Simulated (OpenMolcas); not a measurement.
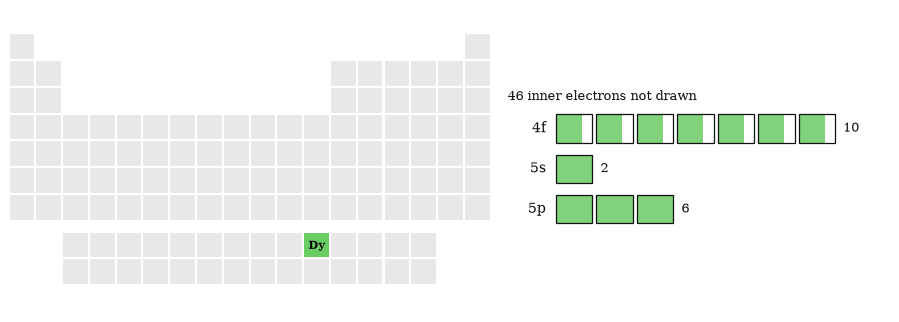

**Figure 1.** Left, the place of dysprosium in the periodic table; right, the outer shells of the leading configuration of the lowest level: a box for each of the 2l + 1 orbitals, shaded by the share of the shell that is filled, with the electron count at the right.

Multiconfigurational calculation for Dy²⁺ (part 1 of 2)

- system: Dy²⁺, among 4 point charges of −1 e at 2.4 Å, tetrahedron (Td), whose field is part of the energies.
- method: state-averaged CASSCF, active space 10 electrons in the shell 4f, basis ANO-RCC-VTZP, DKH2 scalar Hamiltonian, spin-orbit coupling by RASSI with atomic mean-field integrals (OpenMolcas)

**Input file**
```
&GATEWAY
Coord
1

Dy 0.0 0.0 0.0
Basis=ANO-RCC-VTZP
Group=NoSym
NoMove
AngMom=0.0 0.0 0.0
AMFI
XField
4 Angstrom 0
1.385641 1.385641 1.385641 -1.000000
1.385641 -1.385641 -1.385641 -1.000000
-1.385641 1.385641 -1.385641 -1.000000
-1.385641 -1.385641 1.385641 -1.000000
&SEWARD
&RASSCF
FileOrb=start.orb
Symmetry=1
Spin=5
nActEl=10 0 0
Inactive=27
Ras2=7
CIRoot=35 35 1
SDav=35
CIMx=300
Iter=120 100
PrWF=0.3
OrbListing=Nothing
MaxOrb=0
>>> COPY $Project.JobIph JOB001
&RASSCF
FileOrb=start.orb
Symmetry=1
Spin=3
nActEl=10 0 0
Inactive=27
Ras2=7
CIRoot=162 162 1
SDav=210
CIMx=300
Iter=120 100
PrWF=0.3
OrbListing=Nothing
MaxOrb=0
CIOnly
>>> COPY $Project.JobIph JOB002
&RASSCF
FileOrb=start.orb
Symmetry=1
Spin=1
nActEl=10 0 0
Inactive=27
Ras2=7
CIRoot=162 162 1
SDav=196
CIMx=300
Iter=120 100
PrWF=0.3
OrbListing=Nothing
MaxOrb=0
CIOnly
>>> COPY $Project.JobIph JOB003
&RASSI
NrOfJobIphs=3 32 106 31
1 2 3 4 5 6 7 8 9 10 11 12 13 14 15 16 17 18 19 20 21 22 23 24 25 26 27
28 29 30 31 32
1 2 3 4 5 6 7 8 9 10 11 12 13 14 15 16 17 18 19 20 21 22 23 24 25 26 27
28 29 30 31 32 33 34 35 36 37 38 39 40 41 42 43 44 45 46 47 48 49 50 51
52 53 54 55 56 57 58 59 60 61 62 63 64 65 66 67 68 69 70 71 72 73 74 75
76 77 78 79 80 81 82 83 84 85 86 87 88 89 90 91 92 93 94 95 96 97 98 99
100 101 102 103 104 105 106
1 2 3 4 5 6 7 8 9 10 11 12 13 14 15 16 17 18 19 20 21 22 23 24 25 26 27
28 29 30 31
IphNames
JOB001
JOB002
JOB003
EJob
SpinOrbit
DIPRint=1.0
SOCoupling=1000.0
Subsets=2
Property=9
'ANGMOM' 1 'ANGMOM' 2 'ANGMOM' 3 'MLTPL  1' 1 'MLTPL  1' 2 'MLTPL  1' 3
'AMFI' 1 'AMFI' 2 'AMFI' 3
SOProperty=3
'ANGMOM' 1 'ANGMOM' 2 'ANGMOM' 3
```

The file start.orb holds starting orbitals from an earlier step. A driver script formed the levels outside the program, from RASSI's spin-orbit matrix and the active-space energies, averaged over the components of each term or state.

Hardware: 1 thread of Arm Neoverse V2, 24 GiB of memory available, shared host.

Run as:
```bash
OMP_NUM_THREADS=1 MOLCAS_MEM=2252 MOLCAS_PROJECT=a pymolcas a.inp > a.log  # once for each step of the input, in one work folder
```

**The program's output (extracts)**
```
--- SEWARD ---
Basis set label: DY.ANO-RCC...8S7P5D3F2G1H.

      Electronic valence basis set:
      ------------------
      Associated Effective Charge  66.000000 au
      Associated Actual Charge     66.000000 au
      Nuclear Model: Point charge

      Shell  nPrim  nBasis  Cartesian Spherical Contaminant
         s      25       8        X
         p      22       7        X
         d      15       5                 X
         f      11       3                 X
         g       4       2                 X
         h       2       1                 X
                  Relativistic Douglas-Kroll-Hess integrals:
                    - DKH order of Hamiltonian: 2
                    - DKH order of Properties : 0
                  Atomic mean-field integrals
--- RASSCF ---
Wave function specifications:
      -----------------------------

      Number of closed shell electrons          54
      Number of electrons in active shells      10
      Max number of holes in RAS1 space          0
      Max nr of electrons in RAS3 space          0
      Number of inactive orbitals               27
      Number of active orbitals                  7
      Number of secondary orbitals              70
      Spin quantum number                      2.0
      State symmetry                             1
Orbital specifications:
      -----------------------

      Symmetry species                           1
                                                 a
      Frozen orbitals                            0
      Inactive orbitals                         27
      Active orbitals                            7
      RAS1 orbitals                              0
      RAS2 orbitals                              7
      RAS3 orbitals                              0
      Secondary orbitals                        70
      Deleted orbitals                           0
      Number of basis functions                104
      Number of CSFs                            35
      Number of root(s) required                35
      Iter CI   SX   CI       RASSCF       Energy    max ROT     max BLB   max BLB  Level Ln srch  Step   QN
          iter iter root      energy       change     param      element    value   shift minimum  type update
 Nr of preliminary CI iterations:   1
      Total energies have been shifted. Add               -12000.00 au
        1   1   13    0  -147.44644700    0.00E+00  -3.13E-02   31  65 1 -1.10E-01*  0.40   0.00    SX    NO
        2   1   13    0  -147.44877108   -2.32E-03* -3.08E-02   29  63 1  1.18E-01*  0.20   0.00    SX    NO
        3   1   13    0  -147.44078708    7.98E-03* -3.73E-02   31  65 1 -1.46E-01*  0.44   0.00    SX    NO
        4   1   13    0  -147.43470546    6.08E-03*  4.36E-02   33  67 1  1.65E-01*  0.16   0.00    SX    NO
        5   1   13    0  -147.41795311    1.68E-02* -2.88E-02   31  65 1 -2.01E-01*  0.49   0.44    SX   YES
        6   1   12    0  -147.46402843   -4.61E-02*  4.88E-03   33  67 1  4.02E-02*  0.27   0.83    QN   YES
        7   1   11    0  -147.46600244   -1.97E-03*  1.52E-03   31  65 1 -4.29E-03*  0.30   0.92    QN   YES
        8   1   10    0  -147.46603493   -3.25E-05* -1.05E-03   31  47 1 -7.81E-04*  0.30   1.19    QN   YES
        9   1   10    0  -147.46603993   -4.99E-06* -7.14E-04   31  47 1 -4.21E-04*  0.30   1.68    LS   YES
       10   1    9    0  -147.46604092   -9.89E-07* -2.92E-04   33  67 1  7.98E-04*  0.30   1.00    QN   YES
       11   1    9    0  -147.46604182   -9.04E-07* -1.34E-04   33  67 1  2.23E-04*  0.30   1.46    LS   YES
       12   1    8    0  -147.46604192   -9.91E-08* -7.62E-05   24  37 1 -1.10E-04*  0.30   1.00    QN   YES
       13   1    7    0  -147.46604195   -3.12E-08* -8.21E-05   29  35 1 -3.41E-05   0.30   1.73    QN   YES
       14   1    6    0  -147.46604196   -9.60E-09   1.51E-05   24  37 1  1.47E-05   0.30   1.09    QN   YES
      Convergence after 14 iterations
       15   1    6    0  -147.46604196   -4.73E-10   1.51E-05   25  41 1 -6.43E-06   0.30   1.09    QN   YES
      Natural orbitals and occupation numbers for root  1
      sym 1:   1.498336   1.205328   1.433221   1.498336   1.498336   1.433221   1.433221
      Natural orbitals and occupation numbers for root  2
      sym 1:   1.638389   1.222133   1.243921   1.485304   1.543958   1.510595   1.355701
      Natural orbitals and occupation numbers for root  3
      sym 1:   1.567004   1.178929   1.516049   1.692535   1.225778   1.474363   1.345342
::    RASSCF root number  1 Total energy: -12147.54066209
::    RASSCF root number  2 Total energy: -12147.54060831
::    RASSCF root number  3 Total energy: -12147.54060831
::    RASSCF root number  4 Total energy: -12147.54060831
::    RASSCF root number  5 Total energy: -12147.54055554
::    RASSCF root number  6 Total energy: -12147.54055554
::    RASSCF root number  7 Total energy: -12147.54055554
::    RASSCF root number  8 Total energy: -12147.54027671
::    RASSCF root number  9 Total energy: -12147.54024651
::    RASSCF root number 10 Total energy: -12147.54024651
::    RASSCF root number 11 Total energy: -12147.54024651
::    RASSCF root number 12 Total energy: -12147.54023465
::    RASSCF root number 13 Total energy: -12147.54023465
::    RASSCF root number 14 Total energy: -12147.46637494
::    RASSCF root number 15 Total energy: -12147.46611622
::    RASSCF root number 16 Total energy: -12147.46611622
::    RASSCF root number 17 Total energy: -12147.46611622
::    RASSCF root number 18 Total energy: -12147.46604810
::    RASSCF root number 19 Total energy: -12147.46586080
::    RASSCF root number 20 Total energy: -12147.46586080
::    RASSCF root number 21 Total energy: -12147.46586080
::    RASSCF root number 22 Total energy: -12147.42409073
::    RASSCF root number 23 Total energy: -12147.42379327
::    RASSCF root number 24 Total energy: -12147.42379327
::    RASSCF root number 25 Total energy: -12147.42379327
::    RASSCF root number 26 Total energy: -12147.42357890
::    RASSCF root number 27 Total energy: -12147.42357890
::    RASSCF root number 28 Total energy: -12147.42304708
::    RASSCF root number 29 Total energy: -12147.42304708
::    RASSCF root number 30 Total energy: -12147.42304708
--- RASSCF ---
Wave function specifications:
      -----------------------------

      Number of closed shell electrons          54
      Number of electrons in active shells      10
      Max number of holes in RAS1 space          0
      Max nr of electrons in RAS3 space          0
      Number of inactive orbitals               27
      Number of active orbitals                  7
      Number of secondary orbitals              70
      Spin quantum number                      1.0
      State symmetry                             1
Orbital specifications:
      -----------------------

      Symmetry species                           1
                                                 a
      Frozen orbitals                            0
      Inactive orbitals                         27
      Active orbitals                            7
      RAS1 orbitals                              0
      RAS2 orbitals                              7
      RAS3 orbitals                              0
      Secondary orbitals                        70
      Deleted orbitals                           0
      Number of basis functions                104
      Number of CSFs                           210
      Number of root(s) required               162
      Iter CI   SX   CI       RASSCF       Energy    max ROT     max BLB   max BLB  Level Ln srch  Step   QN
          iter iter root      energy       change     param      element    value   shift minimum  type update
 Nr of preliminary CI iterations:   1
        1   1    0    0-12147.36538989    0.00E+00   0.00E+00   28  62 1 -9.94E-03*  0.00   0.00    SX    NO
      Natural orbitals and occupation numbers for root  1
      sym 1:   1.445226   1.456238   1.402695   1.445226   1.445226   1.402695   1.402695
      Natural orbitals and occupation numbers for root  2
      sym 1:   1.404618   1.405061   1.412097   1.476108   1.449440   1.419948   1.432728
      Natural orbitals and occupation numbers for root  3
      sym 1:   1.403902   1.477007   1.412027   1.420277   1.448339   1.405330   1.433118
::    RASSCF root number  1 Total energy: -12147.45229511
::    RASSCF root number  2 Total energy: -12147.45227781
::    RASSCF root number  3 Total energy: -12147.45227781
::    RASSCF root number  4 Total energy: -12147.45227781
::    RASSCF root number  5 Total energy: -12147.45227507
::    RASSCF root number  6 Total energy: -12147.45227507
::    RASSCF root number  7 Total energy: -12147.45227507
::    RASSCF root number  8 Total energy: -12147.45225547
::    RASSCF root number  9 Total energy: -12147.45225547
::    RASSCF root number 10 Total energy: -12147.45220796
::    RASSCF root number 11 Total energy: -12147.45220796
::    RASSCF root number 12 Total energy: -12147.45220796
::    RASSCF root number 13 Total energy: -12147.45217801
::    RASSCF root number 14 Total energy: -12147.45217801
::    RASSCF root number 15 Total energy: -12147.45217801
::    RASSCF root number 16 Total energy: -12147.42779321
::    RASSCF root number 17 Total energy: -12147.42779321
::    RASSCF root number 18 Total energy: -12147.42779321
::    RASSCF root number 19 Total energy: -12147.42776425
::    RASSCF root number 20 Total energy: -12147.42776425
::    RASSCF root number 21 Total energy: -12147.42750753
::    RASSCF root number 22 Total energy: -12147.42750753
::    RASSCF root number 23 Total energy: -12147.42750753
::    RASSCF root number 24 Total energy: -12147.42743747
::    RASSCF root number 25 Total energy: -12147.42743747
::    RASSCF root number 26 Total energy: -12147.42743747
::    RASSCF root number 27 Total energy: -12147.41821535
::    RASSCF root number 28 Total energy: -12147.41821535
::    RASSCF root number 29 Total energy: -12147.41821535
::    RASSCF root number 30 Total energy: -12147.41819400
--- RASSCF ---
Wave function specifications:
      -----------------------------

      Number of closed shell electrons          54
      Number of electrons in active shells      10
      Max number of holes in RAS1 space          0
      Max nr of electrons in RAS3 space          0
      Number of inactive orbitals               27
      Number of active orbitals                  7
      Number of secondary orbitals              70
      Spin quantum number                      0.0
      State symmetry                             1
Orbital specifications:
      -----------------------

      Symmetry species                           1
                                                 a
      Frozen orbitals                            0
      Inactive orbitals                         27
      Active orbitals                            7
      RAS1 orbitals                              0
      RAS2 orbitals                              7
      RAS3 orbitals                              0
      Secondary orbitals                        70
      Deleted orbitals                           0
      Number of basis functions                104
      Number of CSFs                           196
      Number of root(s) required               162
      Iter CI   SX   CI       RASSCF       Energy    max ROT     max BLB   max BLB  Level Ln srch  Step   QN
          iter iter root      energy       change     param      element    value   shift minimum  type update
 Nr of preliminary CI iterations:   1
        1   1    0    0-12147.29063779    0.00E+00   0.00E+00   28  62 1 -1.70E-02*  0.00   0.00    SX    NO
      Natural orbitals and occupation numbers for root  1
      sym 1:   1.421680   1.352050   1.460970   1.421680   1.421680   1.460970   1.460970
      Natural orbitals and occupation numbers for root  2
      sym 1:   1.215973   1.808964   1.363510   1.568781   1.257413   1.379749   1.405610
      Natural orbitals and occupation numbers for root  3
      sym 1:   1.217005   1.258163   1.363278   1.806933   1.380050   1.568477   1.406094
::    RASSCF root number  1 Total energy: -12147.39834035
::    RASSCF root number  2 Total energy: -12147.39833097
::    RASSCF root number  3 Total energy: -12147.39833097
::    RASSCF root number  4 Total energy: -12147.39833097
::    RASSCF root number  5 Total energy: -12147.39832427
::    RASSCF root number  6 Total energy: -12147.39832427
::    RASSCF root number  7 Total energy: -12147.39829095
::    RASSCF root number  8 Total energy: -12147.39829095
::    RASSCF root number  9 Total energy: -12147.39829095
::    RASSCF root number 10 Total energy: -12147.39823633
::    RASSCF root number 11 Total energy: -12147.39823633
::    RASSCF root number 12 Total energy: -12147.39823633
::    RASSCF root number 13 Total energy: -12147.39822633
::    RASSCF root number 14 Total energy: -12147.39822633
::    RASSCF root number 15 Total energy: -12147.39822077
::    RASSCF root number 16 Total energy: -12147.39822077
::    RASSCF root number 17 Total energy: -12147.39822077
::    RASSCF root number 18 Total energy: -12147.38239051
::    RASSCF root number 19 Total energy: -12147.38239051
::    RASSCF root number 20 Total energy: -12147.38196219
::    RASSCF root number 21 Total energy: -12147.38196219
::    RASSCF root number 22 Total energy: -12147.38196219
::    RASSCF root number 23 Total energy: -12147.37017303
::    RASSCF root number 24 Total energy: -12147.37017303
::    RASSCF root number 25 Total energy: -12147.37017303
::    RASSCF root number 26 Total energy: -12147.36967348
::    RASSCF root number 27 Total energy: -12147.36967348
::    RASSCF root number 28 Total energy: -12147.36951977
::    RASSCF root number 29 Total energy: -12147.36951977
::    RASSCF root number 30 Total energy: -12147.36951977
```

(Continued in part 2.) Outcome of the run: converged.

Timing: the OpenMolcas run behind this took 90 s (wall time) on one thread of Arm Neoverse V2. The machine was shared, so the time is rough.
